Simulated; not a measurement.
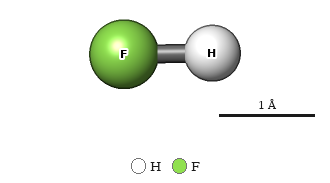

The input geometry (ball-and-stick view, seen at a tilt). Bond lengths as drawn: F–H 0.93 Å.

**HF: geometry relaxation**

The run: geometry relaxation of HF. Method and program: RKS PBE0-D4/def2-TZVP.

Figures and captions count atoms from 1; the log counts them from 0 in places.

### Input file
```yaml
crystal:
  periodic: [false, false, false]
  atoms:
    - {symbol: H, position_ang: [2.238916, 0.253645, -0.123117]}
    - {symbol: F, position_ang: [2.683986, -0.061376, -0.877076]}
basis:
  gaussian: {orbitals: def2-TZVP}
hamiltonian: {xc: pbe0, dispersion: d4}
relax: {f_tol: 0.005, max_steps: 200}
```

Hardware: 4 threads of Arm Neoverse N1, 23 GiB of memory available, shared host.

Command:
```bash
dft run in.yaml --threads 4 --pin off --events-out ev --progress --plain --max-ram 9574MiB
```

### The program's output
```
Functional definition: PBE0
  name "PBE0"
  cite "Adamo & Barone, J. Chem. Phys. 110, 6158 (1999) doi:10.1063/1.478522"
  cite "Perdew, Burke & Ernzerhof, Phys. Rev. Lett. 77, 3865 (1996) doi:10.1103/PhysRevLett.77.3865"
  parent pbe
  parameter a = 0.25
  parameter kappa = 0.804
  parameter beta = 0.06672455060314922
  exchange = (1 - a)*pbe_x(kappa = kappa, mu = beta*pi^2/3) + a*exact_x
  correlation = pbe_c(beta = beta)
200 factors; their error is unknown
mean field evaluation 1: about -2730.4183 eV, gradient 3.2e1 eV
mean field evaluation 2: about -2729.1244 eV, gradient 4.6e1 eV
mean field evaluation 4: about -2731.7858 eV, gradient 1.3e-1 eV
mean field evaluation 8: about -2731.7985 eV, gradient 1.2e-2 eV
mean field -2731.79848280 eV, -100.3917425633 hartree, gradient 6.9e-6 eV, S^2 0.000000; 0 other end points of the search recorded, 0 dependent functions left out
the calculation of the forces begins
reference -2731.79849139 eV, -100.3917428790 hartree; 5, 5 occupied and 32, 32 virtual orbitals, 200 factors
relax step   1: F+E_penalty+E_count = -2731.79999951 eV  Δ(F+E_penalty+E_count) = +0.000e0 eV  max|allowed force component| = 4.936e-1 eV/Å  Δτ_max = 0.0000 Å  (21 SCF iters, accepted)
these checks for a lower state are left out or cut short: starts, cluster_reference, orbital_swaps, neighbouring_geometries, increment
200 factors; their error is unknown
mean field evaluation 16: about -2731.7889 eV, gradient 7.7e-4 eV
mean field -2731.80156011 eV, -100.3918556524 hartree, gradient 2.5e-5 eV, S^2 0.000000; 0 other end points of the search recorded, 0 dependent functions left out
the calculation of the forces begins
reference -2731.80156858 eV, -100.3918559637 hartree; 5, 5 occupied and 32, 32 virtual orbitals, 200 factors
relax step   2: F+E_penalty+E_count = -2731.80307411 eV  Δ(F+E_penalty+E_count) = -3.075e-3 eV  max|allowed force component| = 1.048e-1 eV/Å  Δτ_max = 0.0041 Å  (25 SCF iters, accepted)
these checks for a lower state are left out or cut short: starts, cluster_reference, orbital_swaps, neighbouring_geometries, increment
200 factors; their error is unknown
mean field -2731.80169988 eV, -100.3918607890 hartree, gradient 2.5e-5 eV, S^2 0.000000; 0 other end points of the search recorded, 0 dependent functions left out
the calculation of the forces begins
reference -2731.80170832 eV, -100.3918610990 hartree; 5, 5 occupied and 32, 32 virtual orbitals, 200 factors
relax step   3: F+E_penalty+E_count = -2731.80321316 eV  Δ(F+E_penalty+E_count) = -1.391e-4 eV  max|allowed force component| = 2.872e-3 eV/Å  Δτ_max = 0.0011 Å  (25 SCF iters, accepted)
200 factors; their error is unknown
mean field evaluation 32: about -2731.7890 eV, gradient 2.0e-5 eV
```

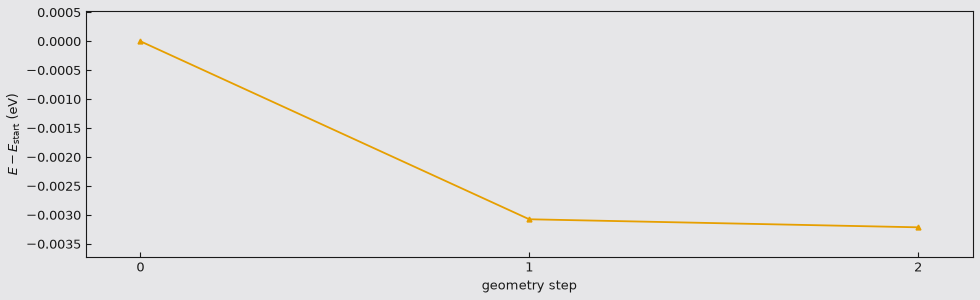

Progress of the relaxation, step by step (the first geometry is step 0 here and step 1 in the log). The largest moves after the best rigid fit, 0.005 Å, are those of H1 and F2. Largest moves by element: H 0.005 Å, F 0.005 Å. Among the contacts that change: H1–F2 0.930 → 0.920 Å. The energy falls by 0.003 eV in 2 geometry steps. Largest force component: 0.49 eV/Å at the start, 0.0029 eV/Å at the end. (Atoms are counted from 1 in the order of the input.)

```
mean field -2731.80169988 eV, -100.3918607890 hartree, gradient 2.5e-5 eV, S^2 0.000000; 1 other end points of the search recorded, 0 dependent functions left out
the calculation of the forces begins
reference -2731.80170832 eV, -100.3918610990 hartree; 5, 5 occupied and 32, 32 virtual orbitals, 200 factors
Total energy: -2731.80322159 eV, -100.3919167109 hartree
Atom 0 at     2.241422     0.251871    -0.127362 Å, force    -0.001696     0.001200     0.002872 eV/Å
Atom 1 at     2.681480    -0.059602    -0.872831 Å, force     0.001696    -0.001200    -0.002872 eV/Å
Dipole moment:    -0.191716     0.135697     0.324771 e Å
```

### Trajectory as extended XYZ (Å, eV, eV/Å), 3 frames, from step=1 to step=3
```
2
Properties=species:S:1:pos:R:3:forces:R:3 step=1 energy=-2731.80000
H     2.2389    0.2536   -0.1231    0.2914  -0.2062  -0.4936
F     2.6840   -0.0614   -0.8771   -0.2914   0.2062   0.4936
2
Properties=species:S:1:pos:R:3:forces:R:3 step=2 energy=-2731.80307
H     2.2409    0.2522   -0.1265    0.0619  -0.0438  -0.1048
F     2.6820   -0.0600   -0.8737   -0.0619   0.0438   0.1048
2
Properties=species:S:1:pos:R:3:forces:R:3 step=3 energy=-2731.80321
H     2.2414    0.2519   -0.1274   -0.0017   0.0012   0.0029
F     2.6815   -0.0596   -0.8728    0.0017  -0.0012  -0.0029
```

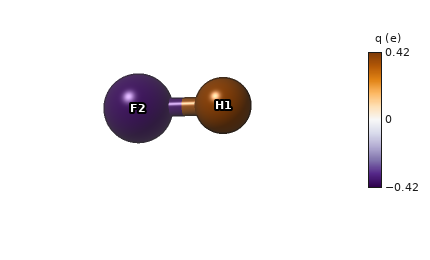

Mulliken charges, as the colour of each atom (ball-and-stick view, seen at an oblique angle; atoms are numbered from 1 in the order of the input). By element: H +0.40 and F −0.40 e.

### Key numbers

```tsv
quantity	value
outcome	converged
total energy	−2731.8032 eV
mean-field energy	−2731.8017 eV
dispersion energy	−0.0015 eV
SCF solution under orbital rotations	stable
largest force (length of the vector) at the end	0.004 eV/Å
dipole moment	1.93 D
wall time	0.65 s (CPU time 1.6 s)
peak memory	0.51 GiB
```
